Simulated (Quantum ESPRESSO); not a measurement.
# Al L₃ ELNES/XANES of AlCl3 (C2/m) from DFT, part 2 of 3

What does one-electron theory with a core hole give for the Al L₃ edge of AlCl3 (C2/m)?

Quantum ESPRESSO 7.5; X-ray absorption near-edge structure, plane-wave PAW LDA, one-electron final states by a Lanczos continued fraction.

So far. Step 2 (The field without a hole): The mesh shows a gap of 5.06 eV, so the hole is first treated in a charged cell, without the excited electron. Step 3 (Spectrum without a core hole, Al atom 7): Main maxima below 24 eV (height): 0.6 eV (1.28), 3.2 eV (1.79), 4.4 eV (1.67), 7.2 eV (1.26), 14.4 eV (1.04) and 17.8 eV (1.04). At an L edge the dipole rule allows s and d final states: the first features are the absorber's empty s states, and d weight takes over some eV higher.

### Step 6. The atom with a core hole

Level of this step: all-electron atom with a core hole and its PAW potential, LDA, scalar-relativistic (Quantum ESPRESSO).

The frozen core must hold the hole, so the absorber gets a data set of its own.

Input file Al.lda-n-kjpaw-2pch.ld1.in:

```
&input
   title='Al', zed=13., rel=1, iswitch=3, dft='PZ',
   config='1s2 2s2 2p5 3s2 3p2 3d-1'
/
&inputp
   file_pseudopw='Al.lda-n-kjpaw-2pch.UPF', author='',
   lpaw=.true.,
   pseudotype=3,
   lloc=-1,
   rcloc=1.9,
   which_augfun='PSQ',
   rmatch_augfun_nc=.true.,
   nlcc=.true.,
   new_core_ps=.true.,
   rcore=1.8,
   tm=.true.,
   zval=4,
   lgipaw_reconstruction=.true., use_paw_as_gipaw=.true.
/
6
3S  1  0  2.00  0.00  1.70  1.90  0.0
3S  1  0  0.00  6.00  1.70  1.90  0.0
3P  2  1  2.00  0.00  1.70  2.00  0.0
3P  2  1  0.00  3.50  1.70  2.00  0.0
3D  3  2  0.00  0.10  1.70  1.90  0.0
3D  3  2  0.00  0.30  1.70  1.90  0.0
```

On the command line:

```
ld1.x < Al.lda-n-kjpaw-2pch.ld1.in > Al.lda-n-kjpaw-2pch.ld1.out
```

What it wrote:

```text
     [... banner and references ...]
PAW data will be used for GIPAW calculation
     --------------------------- All-electron run ----------------------------

     Al
     scalar relativistic calculation

     atomic number is 13.00
     dft =PZ   lsd =0 sic =0 latt =0  beta=0.20 tr2=1.0E-14
     Exchange-correlation= PZ
                           (   1   1   0   0   0   0   0)
     mesh =1135 r(mesh) = 100.48924 a.u. xmin = -7.00 dx = 0.01250
     1 Ry =  13.60569312 eV, c = 137.03599908

     n l     nl                  e(Ry)          e(Ha)          e(eV)
     1 0     1S 1( 2.00)      -112.4672       -56.2336     -1530.1947
     2 0     2S 1( 2.00)        -9.1516        -4.5758      -124.5135
     2 1     2P 1( 5.00)        -6.4308        -3.2154       -87.4949
[...]
final scf error:  2.8E-15 reached in  17 iterations

     Etot =    -478.008150 Ry,    -239.004075 Ha,   -6503.632199 eV

     Ekin =     478.408943 Ry,     239.204472 Ha,    6509.085272 eV
     Encl =   -1134.140170 Ry,    -567.070085 Ha,  -15430.763117 eV
     Eh   =     211.247733 Ry,     105.623867 Ha,    2874.171832 eV
     Exc  =     -33.524656 Ry,     -16.762328 Ha,    -456.126185 eV

     normalization and overlap integrals

     s(1S/1S) =  1.000000  <r> =   0.1206  <r2> =    0.0196  r(max) =   0.0789
     s(1S/2S) = -0.000673
     s(1S/3S) = -0.000196
     s(2S/2S) =  1.000000  <r> =   0.6113  <r2> =    0.4462  r(max) =   0.4892
     s(2S/3S) = -0.000098
     s(2P/2P) =  1.000000  <r> =   0.5750  <r2> =    0.4162  r(max) =   0.4158
     s(2P/3P) = -0.000066
     s(3S/3S) =  1.000000  <r> =   2.2524  <r2> =    5.9151  r(max) =   1.8637
     s(3P/3P) =  1.000000  <r> =   2.8447  <r2> =    9.7170  r(max) =   2.2201

[...]
final scf error:  2.8E-15 reached in  17 iterations

     Etot =    -478.008150 Ry,    -239.004075 Ha,   -6503.632199 eV

     Ekin =     478.408943 Ry,     239.204472 Ha,    6509.085272 eV
     Encl =   -1134.140170 Ry,    -567.070085 Ha,  -15430.763117 eV
     Eh   =     211.247733 Ry,     105.623867 Ha,    2874.171832 eV
     Exc  =     -33.524656 Ry,     -16.762328 Ha,    -456.126185 eV

     normalization and overlap integrals

     s(1S/1S) =  1.000000  <r> =   0.1206  <r2> =    0.0196  r(max) =   0.0789
     s(1S/2S) = -0.000673
     s(1S/3S) = -0.000196
     s(2S/2S) =  1.000000  <r> =   0.6113  <r2> =    0.4462  r(max) =   0.4892
     s(2S/3S) = -0.000098
     s(2P/2P) =  1.000000  <r> =   0.5750  <r2> =    0.4162  r(max) =   0.4158
     s(2P/3P) = -0.000066
     s(3S/3S) =  1.000000  <r> =   2.2524  <r2> =    5.9151  r(max) =   1.8637
     s(3P/3P) =  1.000000  <r> =   2.8447  <r2> =    9.7170  r(max) =   2.2201

     ------------------------ End of All-electron run ------------------------

     ---------------------- Testing the pseudopotential ----------------------

     Al
     scalar relativistic calculation

     atomic number is 13.00   valence charge is  4.00
     dft = SLA  PZ   NOGX NOGC   lsd =0 sic =0 latt =0  beta=0.20 tr2=1.0E-14
     mesh =1135 r(mesh) = 100.48924 xmin = -7.00 dx = 0.01250

     n l     nl             e AE (Ry)        e PS (Ry)    De AE-PS (Ry)
     1 0     3S   1( 2.00)       -0.75520       -0.75521        0.00000
     2 1     3P   1( 2.00)       -0.30799       -0.30799        0.00000

     eps = 8.7E-16  iter =  3

     Etot =    -478.008150 Ry,    -239.004075 Ha,   -6503.632199 eV
     Etotps =   -38.374998 Ry,     -19.187499 Ha,    -522.118445 eV

     Ekin =      10.047449 Ry,       5.023724 Ha,     136.702502 eV
     Encl =     -20.612957 Ry,     -10.306479 Ha,    -280.453569 eV
     Ehrt =       5.715166 Ry,       2.857583 Ha,      77.758794 eV
     Ecxc =     -33.524655 Ry,     -16.762328 Ha,    -456.126171 eV
     (Ecc =      -0.480616 Ry,      -0.240308 Ha,      -6.539108 eV)

     ---------------------- End of pseudopotential test ----------------------
```

Wall time 0.8 s (1 MPI rank of Intel Xeon Platinum 8375C at 2.90GHz (Ice Lake), shared host); peak memory 0.13 GiB.

### Step 7. Cell with FCH, Al atom 7

The holes are 5.9 Å apart. The excited electron is left out and a uniform background balances the charge.

Input file scf.in:

```
&control
   calculation='scf', prefix='x', pseudo_dir='../pp', outdir='tmp', tprnfor=.true.
/
&system
   ibrav=0, nat=8, ntyp=3, nbnd=28
   ecutwfc=46, ecutrho=260
   occupations='fixed'
   tot_charge=1
/
&electrons
   conv_thr=8.0e-08, electron_maxstep=120
   mixing_beta=0.5
/
ATOMIC_SPECIES
Cl 1.0 Cl.lda-nl-kjpaw.UPF
Al0 1.0 Al.lda-n-kjpaw-2pch.UPF
Al 1.0 Al.lda-n-kjpaw.UPF
CELL_PARAMETERS angstrom
  2.95700000 -5.11700000 0.00000000
  2.95700000 5.11700000 0.00000000
  -1.92533108 0.00000000 5.83875023
ATOMIC_POSITIONS crystal
Cl   0.78530000 0.78530000 0.77370000
Cl   0.21470000 0.21470000 0.22630000
Cl   0.42689000 0.06951000 0.77520000
Cl   0.93049000 0.57311000 0.22480000
Cl   0.57311000 0.93049000 0.22480000
Cl   0.06951000 0.42689000 0.77520000
Al0  0.16620000 0.83380000 0.00000000
Al   0.83380000 0.16620000 0.00000000
K_POINTS automatic
4 4 3 0 0 0
```

On the command line:

```
OMP_NUM_THREADS=1 mpirun --oversubscribe --bind-to none -np 4 pw.x -nk 4 -in scf.in > scf.out
```

What it wrote:

```text
     [... banner and references ...]
[banner, memory and clock lines left out]
using ibrav=0 with symmetry is DISCOURAGED, use correct ibrav instead

     G-vector sticks info

     bravais-lattice index     =            0
     lattice parameter (alat)  =      11.1682  a.u.
     unit-cell volume          =    1192.3760 (a.u.)^3
     number of atoms/cell      =            8
     number of atomic types    =            3
     number of electrons       =        48.00
     number of Kohn-Sham states=           28
     kinetic-energy cutoff     =      46.0000  Ry
     charge density cutoff     =     260.0000  Ry
     scf convergence threshold =      8.0E-08
     mixing beta               =       0.5000
     number of iterations used =            8  plain     mixing
     Exchange-correlation= SLA  PZ   NOGX NOGC
                           (   1   1   0   0   0   0   0)

     celldm(1)=  11.168192  celldm(2)=   0.000000  celldm(3)=   0.000000
     celldm(4)=   0.000000  celldm(5)=   0.000000  celldm(6)=   0.000000

     crystal axes: (cart. coord. in units of alat)
               a(1) = (   0.500342  -0.865828   0.000000 )
               a(2) = (   0.500342   0.865828   0.000000 )
               a(3) = (  -0.325778   0.000000   0.987952 )

     reciprocal axes: (cart. coord. in units 2 pi/alat)
               b(1) = (  0.999316 -0.577482  0.329525 )
               b(2) = (  0.999316  0.577482  0.329525 )
               b(3) = ( -0.000000  0.000000  1.012195 )

     PseudoPot. #1 for Cl:     Pseudo is Projector augmented-wave + core cor, Zval =  7.0

     PseudoPot. #2 for Al:     Pseudo is Projector augmented-wave + core cor, Zval =  4.0

[...]
iteration #  8     ecut=    46.00 Ry     beta= 0.50
     Davidson diagonalization with overlap
     ethr =  1.63E-09,  avg # of iterations =  2.1

     total energy              =    -537.35004097 Ry
     estimated scf accuracy    <       0.00000022 Ry

     iteration #  9     ecut=    46.00 Ry     beta= 0.50
     Davidson diagonalization with overlap
     ethr =  4.68E-10,  avg # of iterations =  2.0

     End of self-consistent calculation

          k = 0.0000 0.0000 0.0000 (  6253 PWs)   bands (ev):

   -13.0541 -11.6658 -11.5273 -11.5145 -11.1586 -11.1467  -4.7496  -2.8344
    -2.1538  -1.9968  -1.8869  -1.2780  -1.1596   0.0180   0.3981   0.4984
     0.5993   0.9500   0.9844   1.5971   1.6823   1.7098   1.7281   1.8210
     5.5269   7.4060   8.1724   8.6747

     [... bands of 16 further k-points ...]

     highest occupied, lowest unoccupied level (ev):     2.0185    5.5269

!    total energy              =    -537.35004097 Ry
     total all-electron energy =     -6485.758832 Ry
     estimated scf accuracy    <       0.00000002 Ry

     The total energy is the sum of the following terms:
     one-electron contribution =     -27.39880701 Ry
     hartree contribution      =      37.00583417 Ry
     xc contribution           =     -45.84360560 Ry
     ewald contribution        =    -156.75355197 Ry
     one-center paw contrib.   =    -344.35991055 Ry

     convergence has been achieved in   9 iterations

     Forces acting on atoms (cartesian axes, Ry/au):

     atom    1 type  1   force =     0.01039673   -0.02850803    0.01338988
     atom    2 type  1   force =    -0.01039673   -0.02850803   -0.01338988
     atom    3 type  1   force =    -0.03028492    0.00450835    0.01396323
[...]
atom    7 type  2   force =    -0.00000000   -0.00143446   -0.00000000
     atom    8 type  3   force =    -0.00000000    0.00202928    0.00000000

     Total force =     0.081827     Total SCF correction =     0.000564

     XML data file, charge density, pseudopotentials, collected wavefunctions
```

Elapsed: 22 s, on 4 MPI ranks; peak memory 0.2 GiB; 88 s of CPU time.

Energy with the hole: -88243.244 eV, cores included.

### Step 8. Spectrum with FCH, Al atom 7

The Lanczos recursion gives the spectrum without computing empty bands; each polarisation needs a run of its own on the full k mesh. xe0 is set between filled and empty states, and states below it are cut. The file of filecore holds the core orbital, taken from the hole-free data set.

Input file xspectra.in:

```
&input_xspectra
   calculation='xanes_dipole', edge='L3'
   prefix='x', outdir='tmp', xiabs=2, xe0=3.7727
   xonly_plot=.false., x_save_file='xanes.sav'
   xniter=3000, xcheck_conv=20, xerror=0.005
   xcoordcrys=.false., xepsilon(1)=1, xepsilon(2)=0, xepsilon(3)=0
/
&plot
   xnepoint=413, xemin=-10, xemax=45, terminator=.true., cut_occ_states=.true.
   xgamma=0.4
/
&pseudos
   filecore='../Al.wfc'
/
&cut_occ
   cut_desmooth=0.1, cut_stepl=0.05, cut_stepu=0.05, cut_ierror=1e-5
/
5 5 4 0 0 0
```

xspectra_1.in, as its differences from xspectra.in of step 8:

```diff
@@ -5,3 +5,3 @@
    xniter=3000, xcheck_conv=20, xerror=0.005
-   xcoordcrys=.false., xepsilon(1)=1, xepsilon(2)=0, xepsilon(3)=0
+   xcoordcrys=.false., xepsilon(1)=0, xepsilon(2)=1, xepsilon(3)=0
 /
```

xspectra_2.in, as its differences from xspectra_1.in of step 8:

```diff
@@ -5,3 +5,3 @@
    xniter=3000, xcheck_conv=20, xerror=0.005
-   xcoordcrys=.false., xepsilon(1)=0, xepsilon(2)=1, xepsilon(3)=0
+   xcoordcrys=.false., xepsilon(1)=0, xepsilon(2)=0, xepsilon(3)=1
 /
```

On the command line:

```
OMP_NUM_THREADS=1 mpirun --oversubscribe --bind-to none -np 4 xspectra.x -nk 4 -in xspectra.in > xspectra.out
```

What it wrote:

```text
     [... banner and references ...]
Reading input_file

     calculation: xanes_dipole

     xepsilon  [cartesian coordinates]:   1.000000   0.000000   0.000000

     xonly_plot: FALSE
        => complete calculation: Lanczos + spectrum plot

     filecore (core-wavefunction file): ../Al.wfc

     main plot parameters:
        cut_occ_states: TRUE
        gamma_mode:  constant
        -> using xgamma [eV]:  0.40
        xemin [eV]: -10.00
        xemax [eV]:  45.00
        xnepoint:  413
        xe0 [eV]:   3.772700 (energy zero read in input file)

     WARNING: variable ef_r is obsolete

                      Reading SCF save directory: x.save

     tmp/x.save/

     Exchange-correlation= PZ
                           (   1   1   0   0   0   0   0)

     G-vector sticks info

                           Getting the Fermi energy

     From SCF save directory:
        ehomo [eV]:    2.0185 (highest occupied level)
        elumo [eV]:    5.5269 (lowest occupied level)
        ef    [eV]:    2.0185

     -> ef (in eV) will be written in x_save_file

                           Energy zero of the spectrum

     -> ef will NOT be used as energy zero of the spectrum
       (because xe0 read in input file)

     G-vector sticks info

     bravais-lattice index     =            0
     lattice parameter (alat)  =      11.1682  a.u.
     unit-cell volume          =    1192.3760 (a.u.)^3
     number of atoms/cell      =            8
     number of atomic types    =            3
     number of electrons       =        48.00
     number of Kohn-Sham states=           28
     kinetic-energy cutoff     =      46.0000  Ry
     charge density cutoff     =     260.0000  Ry
     Exchange-correlation= PZ
                           (   1   1   0   0   0   0   0)

     celldm(1)=  11.168192  celldm(2)=   0.000000  celldm(3)=   0.000000
     celldm(4)=   0.000000  celldm(5)=   0.000000  celldm(6)=   0.000000

     crystal axes: (cart. coord. in units of alat)
               a(1) = (   0.500342  -0.865828   0.000000 )
               a(2) = (   0.500342   0.865828   0.000000 )
               a(3) = (  -0.325778   0.000000   0.987952 )

     reciprocal axes: (cart. coord. in units 2 pi/alat)
               b(1) = (  0.999316 -0.577482  0.329525 )
               b(2) = (  0.999316  0.577482  0.329525 )
               b(3) = ( -0.000000  0.000000  1.012195 )

     PseudoPot. #1 for Cl:     Pseudo is Projector augmented-wave + core cor, Zval =  7.0

     PseudoPot. #2 for Al:     Pseudo is Projector augmented-wave + core cor, Zval =  4.0

     PseudoPot. #3 for Al:     Pseudo is Projector augmented-wave + core cor, Zval =  3.0

     atomic species   valence    mass     pseudopotential
     Cl                7.00     1.00000     Cl( 1.00)
     Al0               4.00     1.00000     Al( 1.00)
     Al                3.00     1.00000     Al( 1.00)

      2 Sym. Ops. (no inversion) found

   Cartesian axes

     site n.     atom                  positions (alat units)
         1        Cl     tau(   1) = (   0.5337836   0.0000000   0.7643786  )
         2        Cl     tau(   2) = (   0.1411235   0.0000000   0.2235736  )
         3        Cl     tau(   3) = (  -0.0041729  -0.3094295   0.7658605  )
         4        Cl     tau(   4) = (   0.6790800  -0.3094295   0.2220916  )
         5        Cl     tau(   5) = (   0.6790800   0.3094295   0.2220916  )
         6        Cl     tau(   6) = (  -0.0041729   0.3094295   0.7658605  )
         7        Al0    tau(   7) = (   0.5003424   0.5780265   0.0000000  )
         8        Al     tau(   8) = (   0.5003424  -0.5780265   0.0000000  )

     number of k points=   100

     Number of k-points >= 100: set verbosity='high' to print them.

     Dense  grid:    84499 G-vectors     FFT dimensions: (  60,  60,  60)

     Smooth grid:    50209 G-vectors     FFT dimensions: (  50,  50,  54)

     The potential is recalculated from file :
     tmp/x.save/charge-density

     Starting wfcs are   32 atomic wfcs
     Checking if some PAW data can be deallocated...

               Reading core wavefunction file for the absorbing atom

     ../Al.wfc successfully read

                              Attributing the PAW radii
                     for the absorbing atom [units: Bohr radius]

        PAW proj 1: r_paw(l= 0)= 2.85  (1.5*r_cut)
        PAW proj 2: r_paw(l= 0)= 2.85  (1.5*r_cut)
        PAW proj 3: r_paw(l= 1)= 3.00  (1.5*r_cut)
        PAW proj 4: r_paw(l= 1)= 3.00  (1.5*r_cut)
        PAW proj 5: r_paw(l= 2)= 2.85  (1.5*r_cut)
        PAW proj 6: r_paw(l= 2)= 2.85  (1.5*r_cut)

        NB: The calculation will not necessary use all these r_paw values.
            - For a edge in the electric-dipole approximation,
              only the r_paw(l=1) values are used.
            - For a K edge in the electric-quadrupole approximation,
              only the r_paw(l=2) values are used.

            - For a L2 or L3 edge in the electric-quadrupole approximation,

              all projectors (s, p and d) are used.

     init_gipaw_1: projectors nearly linearly dependent:
     ntyp =  2, l/n1/n2 =  2 2 1  0.99901522
     init_gipaw_1: projectors nearly linearly dependent:
     ntyp =  3, l/n1/n2 =  2 2 1  0.99927789

                          Starting XANES calculation
                     in the electric dipole approximation
     Method of calculation based on the Lanczos recursion algorithm
        - STEP 1: Construction of a kpoint-dependent Lanczos basis,
          in which the Hamiltonian is tridiagonal (each 'iter'
          corresponds to the calculation of one more Lanczos vector)
        - STEP 2: Calculation of the cross-section as a continued fraction
          averaged over the k-points.

     ... Begin STEP 1 ...

        Radial transition matrix element(s) used in the calculation of the
        initial vector of the Lanczos basis (|tilde{phi}_abs> normalized)
l =  2    Radial matrix element proj. ( 1)=    0.44920250
l =  2    Radial matrix element proj. ( 2)=    0.46446296
l =  0    Radial matrix element proj. ( 1)=    0.27893331
l =  0    Radial matrix element proj. ( 2)=    0.11056151
NB: the    25 k-point are not all listed below because npool=  4

               Lanczos Number                 1  of            4

        |-------------------------------------------------------------
        ! k-point #     1:  ( 0.0000,  0.0000,  0.0000),  0.0200,   1
        |-------------------------------------------------------------
        |   Norm of the initial Lanczos vector: 0.36404400E+00
        |   Estimated error at iter     20:   1.00372243
        |   Estimated error at iter     40:   0.37930765
        |   Estimated error at iter     60:   0.30862522
        |   Estimated error at iter     80:   0.16537376
        |   Estimated error at iter    100:   0.12517745
[...]
!   => CONVERGED at iter    360 with error=  0.00432481
        |-------------------------------------------------------------
        ! k-point #     2:  ( 0.0000,  0.0000,  0.2530),  0.0200,   1
        |-------------------------------------------------------------
        |   Norm of the initial Lanczos vector: 0.36404847E+00
[...]
|   Estimated error at iter    260:   0.01217474
        |   Estimated error at iter    280:   0.01274007
        |   Estimated error at iter    300:   0.01225705
        !   => CONVERGED at iter    320 with error=  0.00370479
        |-------------------------------------------------------------
     [... 97 further k-points ...]
        ! k-point #    25:  ( 0.3997,  0.0000,  0.1318),  0.0200,   1
        |-------------------------------------------------------------
        |   Norm of the initial Lanczos vector: 0.36405710E+00

     Results of STEP 1 successfully written in x_save_file
     x_save_file name:
     ->  xanes.sav
     x_save_file version:  2

     ... End STEP 1 ...

     ... Begin STEP 2 ...

     The spectrum is calculated using the following parameters:
        xe0 [eV]:    3.7727
        the occupied states are elimintate from the spectrum
        xemin [eV]: -10.00
        xemax [eV]:  45.00
        xnepoint:  413
        constant broadening parameter [eV]:    0.400
        Core level energy [eV]:  -72.50
         (from electron binding energy of neutral atoms in X-ray data booklet)

     Cross-section successfully written in xanes.dat

     ... End STEP 2 ...

                                END JOB XSpectra
```

Run time: 8.9 min. Hardware: 4 MPI ranks; peak memory 0.15 GiB; 36 min of CPU time.

The Al L₃ spectrum, Al atom 7, full core hole (charged cell) (energy from the lowest empty level; intensity scaled to a mean of 1 over the first 20 eV; the points at xe0, where the cut of filled states can leave a spike, are interpolated; polarised curves are means over the symmetry-equivalent atoms):

```
E (eV)  isotropic  ε ∥ x  ε ∥ y  ε ∥ z
  -2.0       0.07   0.08   0.08   0.05
  -0.5       0.32   0.40   0.40   0.17
   1.0       0.39   0.49   0.46   0.24
   2.5       1.11   1.33   1.13   0.87
   4.0       1.04   1.18   1.07   0.88
   5.5       1.69   1.81   1.87   1.41
   7.0       1.24   1.39   1.45   0.88
   8.5       1.20   1.29   1.53   0.79
  10.0       0.76   0.75   1.00   0.52
  11.5       0.49   0.48   0.65   0.35
  13.0       0.67   0.67   0.81   0.52
  14.5       0.81   0.81   0.95   0.67
  16.0       0.98   0.92   1.09   0.94
  17.5       0.98   0.86   1.15   0.94
  19.0       1.04   0.89   1.18   1.04
  20.5       0.85   0.74   0.98   0.83
  22.0       0.84   0.74   0.94   0.85
  23.5       0.74   0.62   0.78   0.82
  25.0       0.67   0.57   0.64   0.79
  26.5       0.64   0.54   0.65   0.74
  28.0       0.70   0.61   0.70   0.81
  29.5       0.69   0.62   0.65   0.80
  31.0       0.73   0.69   0.62   0.88
```

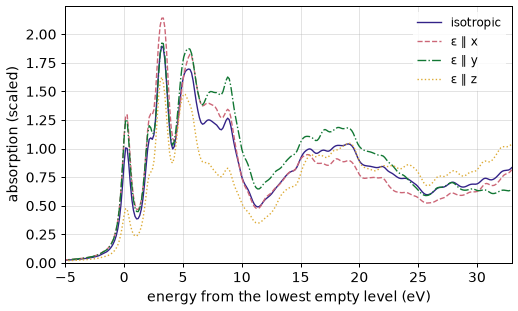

The Al L₃ edge, Al atom 7, full core hole (charged cell): main maxima at 3.2, 5.5 and 8.8 eV.

Main maxima below 24 eV (height): 0.1 eV (1.01), 3.2 eV (1.90), 5.5 eV (1.70), 7.2 eV (1.25), 8.8 eV (1.27) and 19.1 eV (1.04). 

The hole costs E(hole) − E(ground) = 70.80 eV, and the lowest empty level of the hole cell lies at 5.53 eV, which puts the zero at 76.33 eV. Two terms are added: -0.74 eV, since the hole is spin-paired here and a spin-polarised one costs that much less in the free atom (computed apart); −0.15 eV, a third of the tabulated L₂–L₃ splitting, since the scalar-relativistic hole is their mean. The photon energy is then 75.44 eV. The tabulated edge of the element is 72.5 eV. The functional and the charged cell's background leave an error of a few eV in such absolute values.

(Continued in part 3 of 3.)

[Banner, clock and machine lines of the logs are left out without a mark of their own.]

[Logs are printed without paths, hosts, clocks, repeated set-up lines and the standing remarks that a program may print on its own settings, such as how far it seeks lower states.]

[Hosts, paths, dates, database ids (printed as entryN), source tags and the programs' standing remarks are cut or masked in the printed files.]

[Lists of maxima count a maximum above −3 eV only where it reaches 4 % of the highest in the window and stands out from its surroundings by 2 % of it (1.5 % where it reaches 55 %); shoulders and weaker maxima are passed over, and of the rest the first, up to two pre-edge ones and the few strongest are named.]
